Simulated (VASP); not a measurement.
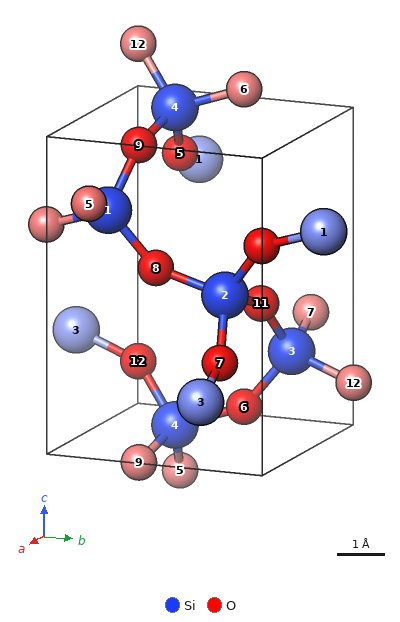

*The structure as given in the input (ball-and-stick view of the cell of the calculation, seen slightly off an axis; neighbours outside the cell are drawn fainter; atoms are numbered from 1 in the order of the input).*

Near neighbours in the crystal (not all of them lie inside the picture): Si has 4 O at 1.60 to 1.61 Å; O has 2 Si at 1.60 to 1.61 Å.

SiO2: dielectric calculation (part 1 of 2)

System: SiO2 (P4₁2₁2, 12 atoms in the cell).
Method: Kohn-Sham DFT of a periodic cell, PBEsol, VASP PAW PBE potentials, recommended, no spin polarisation (VASP 6.6.1).

The structure derives from an entry of the Crystallography Open Database. It belongs to a series of runs on one base structure; here: grid = ENCUT=350 k=5x5x4 EDIFF=1e-05 PREC=Accurate LREAL=False SIGMA=0.01.

## OSZICAR
```
N       E                     dE             d eps       ncg     rms          rms(c)
DAV:   1     0.363451657528E+03    0.36345E+03   -0.27241E+04  1420   0.109E+03
DAV:   2    -0.818505450499E+02   -0.44530E+03   -0.43498E+03  1813   0.305E+02
DAV:   3    -0.109776244080E+03   -0.27926E+02   -0.27832E+02  1656   0.870E+01
DAV:   4    -0.110175999388E+03   -0.39976E+00   -0.39917E+00  1672   0.109E+01
DAV:   5    -0.110185206704E+03   -0.92073E-02   -0.92037E-02  1635   0.158E+00    0.289E+01
DAV:   6    -0.992278331717E+02    0.10957E+02   -0.44198E+01  1628   0.308E+01    0.142E+01
DAV:   7    -0.990355887850E+02    0.19224E+00   -0.13988E+00  1801   0.506E+00    0.528E+00
DAV:   8    -0.989857409921E+02    0.49848E-01   -0.81993E-02  1635   0.184E+00    0.172E+00
DAV:   9    -0.989942741213E+02   -0.85331E-02   -0.28402E-02  1621   0.103E+00    0.379E-01
DAV:  10    -0.989986850636E+02   -0.44109E-02   -0.49685E-03  1649   0.336E-01    0.921E-02
[... 72 further cycles ...]
RMM:   1    -0.654173895165E+00   -0.65417E+00   -0.16822E+00  2736   0.324E+00
RMM:   2    -0.656755784760E+00   -0.25819E-02   -0.22657E-02  2808   0.561E-01    0.150E+00
RMM:   3    -0.615089801183E+00    0.41666E-01   -0.11369E-01  2870   0.132E+00    0.802E-01
RMM:   4    -0.619867470842E+00   -0.47777E-02   -0.15590E-02  2693   0.551E-01    0.352E-01
RMM:   5    -0.639525294516E+00   -0.19658E-01   -0.94103E-03  2869   0.423E-01    0.712E-02
RMM:   6    -0.643408343162E+00   -0.38830E-02   -0.60663E-04  2821   0.108E-01    0.257E-02
RMM:   7    -0.643836322657E+00   -0.42798E-03   -0.26814E-05  2813   0.316E-02    0.900E-03
RMM:   8    -0.644241828100E+00   -0.40551E-03    0.29626E-05  2883   0.192E-02    0.597E-03
RMM:   9    -0.644310539963E+00   -0.68712E-04    0.28042E-05  2721   0.784E-03    0.135E-03
RMM:  10    -0.644308144412E+00    0.23956E-05    0.33339E-05  1960   0.216E-03    0.313E-04
```

## Parts of OUTCAR
```
SYSTEM = SiO2
   EDIFF = 1E-5
   ENCUT = 350
   GGA = PS
   ISIF = 2
   ISMEAR = 0
   LASPH = .True.
   LEPSILON = .True.
   LREAL = .False.
   NELM = 100
   PREC = Accurate

 Found     18 irreducible k-points:

 Following reciprocal coordinates:
            Coordinates               Weight
  0.000000  0.000000  0.000000      1.000000
  0.200000  0.000000  0.000000      4.000000
  0.400000  0.000000  0.000000      4.000000
  0.200000  0.200000  0.000000      4.000000
  0.400000  0.200000  0.000000      8.000000
  0.400000  0.400000  0.000000      4.000000
   k-points           NKPTS =     18   k-points in BZ     NKDIM =     18   number of bands    NBANDS=     39
   number of dos      NEDOS =    301   number of ions     NIONS =     12
   total plane-waves  NPLWV =  37800
   dimension x,y,z NGX =    30 NGY =   30 NGZ =   42
   dimension x,y,z NGXF=    60 NGYF=   60 NGZF=   84
   ions per type =               4   8
   NGX,Y,Z   is equivalent  to a cutoff of  10.01, 10.01, 10.03 a.u.
   NGXF,Y,Z  is equivalent  to a cutoff of  20.02, 20.02, 20.06 a.u.
 SYSTEM =  SiO2
   PREC   = accura    normal or accurate (medium, high low for compatibility)
   ISTART =      0    job   : 0-new  1-cont  2-samecut
   ICHARG =      2    charge: 1-file 2-atom 10-const
   ISPIN  =      1    spin polarized calculation?
   LNONCOLLINEAR =      F non collinear calculations
   LSORBIT =      F    spin-orbit coupling
   LASPH  =      T    aspherical Exc in radial PAW
   ENCUT  =  350.0 eV  25.72 Ry    5.07 a.u.   7.60  7.60 10.62*2*pi/ulx,y,z
   NELM   =    100;   NELMIN=  2; NELMDL= -5     # of ELM steps
   EDIFF  = 0.1E-04   stopping-criterion for ELM
   LREAL  =      F    real-space projection
   EDIFFG = 0.1E-03   stopping-criterion for IOM
   NSW    =      0    number of steps for IOM
   IBRION =     -1    ionic relax: 0-MD 1-quasi-New 2-CG
   NFREE  =      0    steps in history (QN), initial steepest desc. (CG)
   ISIF   =      2    stress and relaxation
   ISYM   =      2    0-nonsym 1-usesym 2-fastsym
   POTIM  = 0.5000    time-step for ionic-motion
   TEBEG  =    0.0;   TEEND  =   0.0 temperature during run
   PSTRESS=    0.0 pullay stress
   NELECT =      64.0000    total number of electrons
   NUPDOWN=      -1.0000    fix difference up-down
   EMIN   =  10.00;   EMAX   =-10.00  energy-range for DOS
   EFERMI =   0.00;   METHOD = LEGACY
   ISMEAR =     0;   SIGMA  =   0.01  broadening in eV -4-tet -1-fermi 0-gaus
   EFERMI_NEDOS =   21; number of points for ismear=-14 and -15
   IALGO  =     38    algorithm
   IMIX   =      4    mixing-type and parameters
     AMIX     =   0.40;   BMIX     =  1.00
     AMIX_MAG =   1.60;   BMIX_MAG =  1.00
  volume/ion in A,a.u.               =      14.40        97.19
  Fermi-wavevector in a.u.,A,eV,Ry     =   1.175620  2.221599 18.804365  1.382082
  Thomas-Fermi vector in A             =   2.311997
   LORBIT       =      0    0 simple, 1 ext, 2 COOP (PROOUT), +10 PAW based schemes
   GGA     = PS    functional components
   LHFCALC =     F    Hartree Fock is set to
   AEXX    =    0.0000 exact exchange contribution
   IVDW    =     0    specifies the selected vdW correction
   LEPSILON=     T    determine dielectric tensor
   LRPA    =     F    only Hartree local field effects (RPA)
 non-spin polarized calculation
 Gauss-broadening in eV      SIGMA  =   0.01
  energy-cutoff  :      350.00
  volume of cell :      172.82
 maximum number of plane-waves:      2589
 NGX is ok and might be reduce to    30
   NGX = 15   NGY = 15   NGZ = 21

--------------------------------------- Ionic step        1  -------------------------------------------

 number of electron      63.9999953 magnetization

 E-fermi :   0.1365     XC(G=0):  -8.5179     alpha+bet : -9.0176

 val. band max:        0.0060012620   @ k =   0.0000   0.0000   0.0000
 cond. band min:       5.7055178265   @ k =   0.0000   0.0000   0.0000
 fundamental gap:      5.6995165645
 Fermi energy:         0.1364661041

 k-point     1 :       0.0000    0.0000    0.0000
  band No.  band energies     occupation
      1     -19.4740      2.00000
      2     -18.5609      2.00000
      3     -18.5609      2.00000
      4     -17.3697      2.00000
      5     -17.3196      2.00000
      6     -17.3161      2.00000
      7     -17.3008      2.00000
      8     -17.3008      2.00000
      9      -9.6189      2.00000
     10      -7.4820      2.00000
     11      -7.4820      2.00000
     12      -5.8870      2.00000
     13      -5.7644      2.00000
     14      -5.7644      2.00000
     15      -5.2700      2.00000
     16      -5.0992      2.00000
     17      -3.0207      2.00000
     18      -3.0039      2.00000
     19      -3.0039      2.00000
     20      -2.4457      2.00000
     21      -2.3633      2.00000
     22      -2.0926      2.00000
     23      -1.8662      2.00000
     24      -1.8263      2.00000
     25      -1.8263      2.00000
     26      -1.3442      2.00000
     27      -1.3442      2.00000
     28      -1.2155      2.00000
     29      -0.6700      2.00000
     30      -0.2578      2.00000
     31      -0.2578      2.00000
     32       0.0060      2.00000
     33       5.7055      0.00000
     34       8.7744      0.00000
     35       8.7744      0.00000
     36       9.2019      0.00000
     37       9.2019      0.00000
     38       9.6018      0.00000
     39       9.8867      0.00000

 k-point     2 :       0.2000    0.0000    0.0000
  band No.  band energies     occupation
      1     -19.3913      2.00000
      2     -18.6475      2.00000
      3     -18.4608      2.00000
      4     -17.4497      2.00000
      5     -17.3765      2.00000
      6     -17.3434      2.00000
      7     -17.3170      2.00000
      8     -17.3048      2.00000
      9      -9.4039      2.00000
     10      -7.6967      2.00000
     11      -7.2557      2.00000
     12      -5.8724      2.00000
     13      -5.7913      2.00000
     14      -5.6928      2.00000
     15      -5.3041      2.00000
     16      -5.1311      2.00000
     17      -3.2434      2.00000
     18      -2.9353      2.00000
     19      -2.8587      2.00000
     20      -2.3811      2.00000
     21      -2.3626      2.00000
     22      -2.1371      2.00000
     23      -2.0463      2.00000
     24      -1.8265      2.00000
     25      -1.7728      2.00000
     26      -1.5235      2.00000
     27      -1.1992      2.00000
     28      -1.1989      2.00000
     29      -0.7402      2.00000
     30      -0.4103      2.00000
     31      -0.3069      2.00000
     32      -0.1287      2.00000
     33       6.1210      0.00000
     34       8.8718      0.00000
     35       8.9122      0.00000
     36       9.2306      0.00000
     37       9.2446      0.00000
     38       9.7872      0.00000
     39       9.9840      0.00000

 k-point     3 :       0.4000    0.0000    0.0000
  band No.  band energies     occupation
      1     -19.1657      2.00000
      2     -18.8790      2.00000
      3     -18.1834      2.00000
      4     -17.8007      2.00000
      5     -17.3855      2.00000
      6     -17.3785      2.00000
      7     -17.3123      2.00000
      8     -17.3085      2.00000
      9      -8.8659      2.00000
     10      -8.2269      2.00000
     11      -6.7146      2.00000
     12      -6.1911      2.00000
     13      -5.6124      2.00000
     14      -5.4637      2.00000
     15      -5.4305      2.00000
     16      -5.2367      2.00000
     17      -3.2461      2.00000
     18      -2.9107      2.00000
     19      -2.7417      2.00000
     20      -2.6674      2.00000
     21      -2.3483      2.00000
     22      -2.2442      2.00000
     23      -2.1642      2.00000
     24      -1.8326      2.00000
     25      -1.7298      2.00000
     26      -1.5350      2.00000
     27      -1.3104      2.00000
     28      -0.8544      2.00000
     29      -0.8180      2.00000
     30      -0.5959      2.00000
     31      -0.4385      2.00000
     32      -0.4210      2.00000
     33       7.1353      0.00000
     34       8.3893      0.00000
     35       9.1501      0.00000
     36       9.2251      0.00000
     37       9.5655      0.00000
     38       9.6437      0.00000
     39       9.8684      0.00000

 k-point     4 :       0.2000    0.2000    0.0000
  band No.  band energies     occupation
      1     -19.3063      2.00000
      2     -18.5511      2.00000
      3     -18.5466      2.00000
      4     -17.5721      2.00000
      5     -17.3818      2.00000
      6     -17.3442      2.00000
      7     -17.3428      2.00000
      8     -17.3270      2.00000
      9      -9.1913      2.00000
     10      -7.4969      2.00000
     11      -7.4630      2.00000
     12      -6.0722      2.00000
     13      -5.6842      2.00000
     14      -5.5514      2.00000
     15      -5.2889      2.00000
     16      -5.1324      2.00000
     17      -3.2115      2.00000
     18      -3.0904      2.00000
     19      -2.8204      2.00000
     20      -2.3158      2.00000
     21      -2.3136      2.00000
     22      -2.2526      2.00000
     23      -2.0199      2.00000
     24      -1.9438      2.00000
     25      -1.9082      2.00000
     26      -1.4723      2.00000
     27      -1.2664      2.00000
     28      -0.9907      2.00000
     29      -0.8686      2.00000
     30      -0.4751      2.00000
     31      -0.4288      2.00000
     32      -0.2239      2.00000
     33       6.5094      0.00000
     34       8.7786      0.00000
     35       9.1552      0.00000
     36       9.2221      0.00000
     37       9.2831      0.00000
     38       9.7195      0.00000
     39       9.9811      0.00000

 k-point     5 :       0.4000    0.2000    0.0000
  band No.  band energies     occupation
      1     -19.0770      2.00000
      2     -18.7845      2.00000
      3     -18.2742      2.00000
      4     -17.9010      2.00000
      5     -17.3869      2.00000
      6     -17.3774      2.00000
      7     -17.3395      2.00000
      8     -17.3362      2.00000
      9      -8.6563      2.00000
     10      -8.0164      2.00000
     11      -6.9623      2.00000
     12      -6.4440      2.00000
     13      -5.4686      2.00000
     14      -5.3372      2.00000
     15      -5.3209      2.00000
     16      -5.1666      2.00000
     17      -3.1978      2.00000
     18      -2.9740      2.00000
     19      -2.8787      2.00000
     20      -2.7267      2.00000
     21      -2.3463      2.00000
     22      -2.2317      2.00000
     23      -2.0775      2.00000
     24      -1.9411      2.00000
     25      -1.8986      2.00000
     26      -1.6268      2.00000
     27      -1.1736      2.00000
     28      -0.8222      2.00000
     29      -0.7891      2.00000
     30      -0.6827      2.00000
     31      -0.5347      2.00000
     32      -0.4507      2.00000
     33       7.4468      0.00000
     34       8.5491      0.00000
     35       8.9564      0.00000
     36       9.2383      0.00000
     37       9.6561      0.00000
     38       9.7743      0.00000
     39       9.9739      0.00000
```

Command: `mpirun -np 1 vasp_std > vasp.out`.
